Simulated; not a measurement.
# C₂H₇FSi: a spread of methods and bases, part 2 of 2

Gaussian basis; the settings change from run to run. Earlier steps stand in the parts before.

## Step 6: B97/cc-pVDZ

Set apart from the defaults: multiplicity 3, relativity set to none, high accuracy, the search for lower states set to off.

Contents of in.yaml:

```yaml
crystal:
  periodic: [false, false, false]
  atoms:
    - {symbol: F, position_ang: [-1.194546, 1.426130, 0.765727]}
    - {symbol: C, position_ang: [0.174689, 1.206440, 0.718166]}
    - {symbol: C, position_ang: [0.460911, -0.259512, 0.498518]}
    - {symbol: Si, position_ang: [-0.403760, -0.993293, -1.008079]}
    - {symbol: H, position_ang: [0.574209, 1.815696, -0.098923]}
    - {symbol: H, position_ang: [0.591128, 1.568640, 1.663075]}
    - {symbol: H, position_ang: [1.540979, -0.386839, 0.365180]}
    - {symbol: H, position_ang: [0.184185, -0.836193, 1.386827]}
    - {symbol: H, position_ang: [-1.867216, -1.120125, -0.800480]}
    - {symbol: H, position_ang: [-0.151610, -0.132027, -2.195589]}
    - {symbol: H, position_ang: [0.156430, -2.345816, -1.273724]}
basis:
  gaussian: {orbitals: cc-pVDZ}
magnetization: {spin_polarized: true, initial_magnetization: 2}
hamiltonian: {xc: {name: B97}, pseudopotentials: {relativity: none}}
accuracy: high
scf: {lower_state_search: off}
```

Started as:

```bash
dft run in.yaml --threads 2 --pin off --events-out ev --progress --plain --max-ram 4352MiB
```

The log of the run (excerpt; [...] marks lines left out):

```text
Functional definition: B97
  name "B97"
  cite "Becke, J. Chem. Phys. 107, 8554 (1997) doi:10.1063/1.475007"
[...]
      + integral(e_c_pw_opposite_spin*poly(b97_u_opposite, cos0, cos1, cos2))
[...]
2310 factors; integrals over basis functions are off by at most 3.7e-9 eV
[...]
mean field -12771.62445952 eV, -469.3485419695 hartree, gradient 5.3e-8 eV, S^2 2.003286; 0 other end points of the search recorded, 0 dependent functions left out
reference -12771.62446273 eV, -469.3485420874 hartree; 22, 20 occupied and 73, 75 virtual orbitals, 2310 factors
Total energy: -12771.62446273 eV, -469.3485420874 hartree
Checks for a lower state left out: stability, starts, cluster_reference, orbital_swaps, neighbouring_geometries, increment
```

Run time: 65 s. Hardware: 2 threads of Arm Neoverse V1, shared host; peak memory 0.46 GiB.

⟨S²⟩ 2.003.

## Step 7: B2PLYP/6-31G*

in.yaml: that of step 6 with these lines changed.

```diff
@@ -15,6 +15,4 @@
 basis:
-  gaussian: {orbitals: cc-pVDZ}
-magnetization: {spin_polarized: true, initial_magnetization: 2}
-hamiltonian: {xc: {name: B97}, pseudopotentials: {relativity: none}}
-accuracy: high
-scf: {lower_state_search: off}
+  gaussian: {orbitals: "6-31G*"}
+hamiltonian: {xc: {name: B2PLYP}}
+output: {forces: true}
```

Same command.

The log of the run (excerpt; [...] marks lines left out):

```text
Functional definition: B2PLYP
  name "B2PLYP"
  cite "Grimme, J. Chem. Phys. 124, 034108 (2006) doi:10.1063/1.2148954"
  cite "Becke, Phys. Rev. A 38, 3098 (1988) doi:10.1103/PhysRevA.38.3098"
  cite "Lee, Yang & Parr, Phys. Rev. B 37, 785 (1988) doi:10.1103/PhysRevB.37.785"
[...]
805 factors; integrals over basis functions are off by at most 7.6e-4 eV
[...]
mean field -12768.47245931 eV, -469.2327080981 hartree, gradient 8.4e-6 eV, S^2 0.000000; 0 other end points of the search recorded, 0 dependent functions left out
8 core orbitals not correlated: weight in the atoms' cores, before any rotation towards them, 1.000 or more for the frozen orbitals, at most 0.000 for the correlated occupied ones
reference -12768.47259242 eV, -469.2327129897 hartree; 13, 13 occupied and 57, 57 virtual orbitals, 805 factors
second order -16.95170059 eV of doubles, -0.00000000 eV of singles
[...]
Atom 1 at     0.174689     1.206440     0.718166 Å, force     0.231947     0.250480     0.043484 eV/Å
Atom 2 at     0.460911    -0.259512     0.498518 Å, force     0.185306    -0.168502     0.052755 eV/Å
Atom 3 at    -0.403760    -0.993293    -1.008079 Å, force    -0.166218    -0.067835    -0.156647 eV/Å
Atom 4 at     0.574209     1.815696    -0.098923 Å, force     0.063272    -0.017682     0.006397 eV/Å
Atom 5 at     0.591128     1.568640     1.663075 Å, force     0.055806     0.003562     0.006520 eV/Å
Atom 6 at     1.540979    -0.386839     0.365180 Å, force     0.052142    -0.014870     0.031932 eV/Å
Atom 7 at     0.184185    -0.836193     1.386827 Å, force    -0.012558     0.008076     0.032562 eV/Å
Atom 8 at    -1.867216    -1.120125    -0.800480 Å, force     0.039551    -0.013682    -0.026557 eV/Å
Atom 9 at    -0.151610    -0.132027    -2.195589 Å, force    -0.018431    -0.015277     0.034460 eV/Å
Atom 10 at     0.156430    -2.345816    -1.273724 Å, force    -0.013653     0.026379    -0.007810 eV/Å
Dipole moment:     0.390213    -0.034052     0.106402 e Å
```

It took 4.7 s on 2 threads of Arm Neoverse V1, shared host.

Largest force 0.418 eV/Å, dipole 1.95 D.

## Step 8: wB97/cc-pVTZ

in.yaml: that of step 7 with these lines changed.

```diff
@@ -15,4 +15,3 @@
 basis:
-  gaussian: {orbitals: "6-31G*"}
-hamiltonian: {xc: {name: B2PLYP}}
-output: {forces: true}
+  gaussian: {orbitals: cc-pVTZ}
+hamiltonian: {xc: {name: wB97}}
```

Same command.

The log of the run (excerpt; [...] marks lines left out):

```text
Functional definition: wB97
  name "wB97"
  cite "Chai & Head-Gordon, J. Chem. Phys. 128, 084106 (2008) doi:10.1063/1.2834918"
  cite "Becke, J. Chem. Phys. 107, 8554 (1997) doi:10.1063/1.475007"
[...]
  # The coefficients of nought are those of the uniform gas.
[...]
      + integral(e_c_pw_opposite_spin*poly(b97_u_opposite, 1, cos1, cos2, cos3, cos4))
1169 factors; their error is unknown
402 factors; integrals over basis functions are off by at most 2.7e-5 eV
[...]
mean field -12783.57027200 eV, -469.7875424810 hartree, gradient 3.4e-5 eV, S^2 0.000000; 0 other end points of the search recorded, 0 dependent functions left out
reference -12783.57026130 eV, -469.7875420876 hartree; 21, 21 occupied and 201, 201 virtual orbitals, 1169 factors
Total energy: -12783.57026130 eV, -469.7875420876 hartree
```

Wall time 9.5 s (2 threads of Arm Neoverse V1, shared host).

## Step 9: r2SCAN0/x2c-TZVPPall

This run has coordinates scaled by 1.25, the search for lower states set to full.

Contents of in.yaml:

```yaml
crystal:
  periodic: [false, false, false]
  atoms:
    - {symbol: F, position_ang: [-1.493183, 1.782663, 0.957159]}
    - {symbol: C, position_ang: [0.218361, 1.508051, 0.897707]}
    - {symbol: C, position_ang: [0.576138, -0.324390, 0.623147]}
    - {symbol: Si, position_ang: [-0.504700, -1.241616, -1.260098]}
    - {symbol: H, position_ang: [0.717762, 2.269619, -0.123653]}
    - {symbol: H, position_ang: [0.738910, 1.960800, 2.078844]}
    - {symbol: H, position_ang: [1.926224, -0.483549, 0.456476]}
    - {symbol: H, position_ang: [0.230232, -1.045241, 1.733534]}
    - {symbol: H, position_ang: [-2.334020, -1.400156, -1.000600]}
    - {symbol: H, position_ang: [-0.189513, -0.165034, -2.744486]}
    - {symbol: H, position_ang: [0.195538, -2.932270, -1.592155]}
basis:
  gaussian: {orbitals: x2c-TZVPPall}
hamiltonian: {xc: {name: r2SCAN0}}
scf: {lower_state_search: full}
```

The command is unchanged.

The log of the run (excerpt; [...] marks lines left out):

```text
Functional definition: r2SCAN0
  name "r2SCAN0"
  cite "Bursch, Neugebauer, Ehlert & Grimme, J. Chem. Phys. 156, 134105 (2022) doi:10.1063/5.0086040"
  cite "Furness, Kaplan, Ning, Perdew & Sun, J. Phys. Chem. Lett. 11, 8208 (2020) doi:10.1021/acs.jpclett.0c02405"
  cite "Furness, Kaplan, Ning, Perdew & Sun, J. Phys. Chem. Lett. 11, 9248 (2020) doi:10.1021/acs.jpclett.0c03077"
  parent r2scan
[...]
1231 factors; their error is unknown
[...]
mean field -12790.85021139 eV, -470.0550753188 hartree, gradient 1.6e-5 eV, S^2 0.000000; 0 other end points of the search recorded, 0 dependent functions left out
reference -12790.85022258 eV, -470.0550757302 hartree; 21, 21 occupied and 212, 212 virtual orbitals, 1231 factors
Total energy: -12790.85022258 eV, -470.0550757302 hartree
Relativity: scalar
```

Wall time 7 s (2 threads of Arm Neoverse V1, shared host).

## Step 10: revPBE0/def2-SVP

Contents of in.yaml:

```yaml
crystal:
  periodic: [false, false, false]
  atoms:
    - {symbol: F, position_ang: [-1.194546, 1.426130, 0.765727]}
    - {symbol: C, position_ang: [0.174689, 1.206440, 0.718166]}
    - {symbol: C, position_ang: [0.460911, -0.259512, 0.498518]}
    - {symbol: Si, position_ang: [-0.403760, -0.993293, -1.008079]}
    - {symbol: H, position_ang: [0.574209, 1.815696, -0.098923]}
    - {symbol: H, position_ang: [0.591128, 1.568640, 1.663075]}
    - {symbol: H, position_ang: [1.540979, -0.386839, 0.365180]}
    - {symbol: H, position_ang: [0.184185, -0.836193, 1.386827]}
    - {symbol: H, position_ang: [-1.867216, -1.120125, -0.800480]}
    - {symbol: H, position_ang: [-0.151610, -0.132027, -2.195589]}
    - {symbol: H, position_ang: [0.156430, -2.345816, -1.273724]}
basis:
  gaussian: {orbitals: def2-SVP}
hamiltonian: {xc: {name: revPBE0}}
```

Launched as before.

The log of the run:

```text
Functional definition: revPBE0
  name "revPBE0"
  cite "Zhang & Yang, Phys. Rev. Lett. 80, 890 (1998) doi:10.1103/PhysRevLett.80.890"
  cite "Adamo & Barone, J. Chem. Phys. 110, 6158 (1999) doi:10.1063/1.478522"
  cite "Perdew, Burke & Ernzerhof, Phys. Rev. Lett. 77, 3865 (1996) doi:10.1103/PhysRevLett.77.3865"
  parameter a = 0.25
  parameter kappa = 1.245
  parameter beta = 0.06672455060314922
  exchange = (1 - a)*pbe_x(kappa = kappa, mu = beta*pi^2/3) + a*exact_x
  correlation = pbe_c(beta = beta)
1066 factors; their error is unknown
mean field evaluation 1: about -12769.3152 eV, gradient 3.7e1 eV
mean field evaluation 2: about -12768.7013 eV, gradient 3.9e1 eV
mean field evaluation 4: about -12772.6060 eV, gradient 1.2e0 eV
mean field evaluation 8: about -12772.6474 eV, gradient 3.1e-2 eV
mean field -12772.64745047 eV, -469.3861361933 hartree, gradient 7.3e-5 eV, S^2 0.000000; 0 other end points of the search recorded, 0 dependent functions left out
reference -12772.64748205 eV, -469.3861373539 hartree; 21, 21 occupied and 74, 74 virtual orbitals, 1066 factors
Total energy: -12772.64748205 eV, -469.3861373539 hartree
```

Run time: 1.4 s. Hardware: 2 threads of Arm Neoverse V1, shared host.

## Step 11: The runs in one table

```
               level  charge  multiplicity  geometry  functions  energy (eV)     time
         wB97X/6-31G       0             1   relaxed         54   -12778.498      7 s
    PBE0/aug-cc-pVDZ       0             1    shaken        159   -12772.195    3.5 s
     PBE0/cc-pVTZ-DK       0             1   relaxed        222   -12795.824    4.7 s
    CCSD/def2-mTZVPP       0             3   relaxed        124   -12751.228  7.2 min
         B97/cc-pVDZ       0             3   relaxed         95   -12771.624     65 s
       B2PLYP/6-31G*       0             1   relaxed         78   -12773.050    4.7 s
        wB97/cc-pVTZ       0             1   relaxed        222   -12783.570    9.5 s
r2SCAN0/x2c-TZVPPall       0             1    scaled        233   -12790.850      7 s
    revPBE0/def2-SVP       0             1   relaxed         95   -12772.647    1.4 s
```

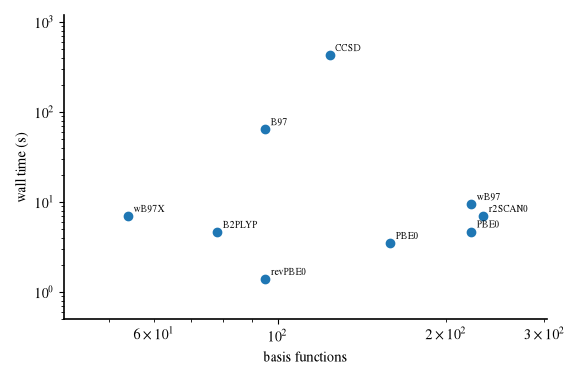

Wall time against the number of basis functions (shared host).

## Step 12: What came out

What follows sums up all 2 parts.

```
                                         quantity                      value
                                             runs                          9
                                         quickest    revPBE0/def2-SVP, 1.4 s
                                          slowest  CCSD/def2-mTZVPP, 7.2 min
spread of total energies, same state and geometry                    23.2 eV
                  dipole, same state and geometry             1.95 to 2.26 D
```

What this shows: CCSD/def2-mTZVPP took 307 times as long as revPBE0/def2-SVP. The jobs differ in tasks and options as well as level. Total energies at one charge and spin differ by 23 eV between levels, so only differences within one level mean anything. Some of these runs are scalar-relativistic and others not, which shifts the totals of all-electron atoms past neon by eV; core potentials, where a basis has them, take the core out of the total altogether. At the PBE0-D4/def2-TZVP geometry and in the same state, runs without warnings or point charges leave forces up to 1.91 eV/Å (wB97X/6-31G). At that geometry and state the dipole changes by 16 % between the lowest and highest value.
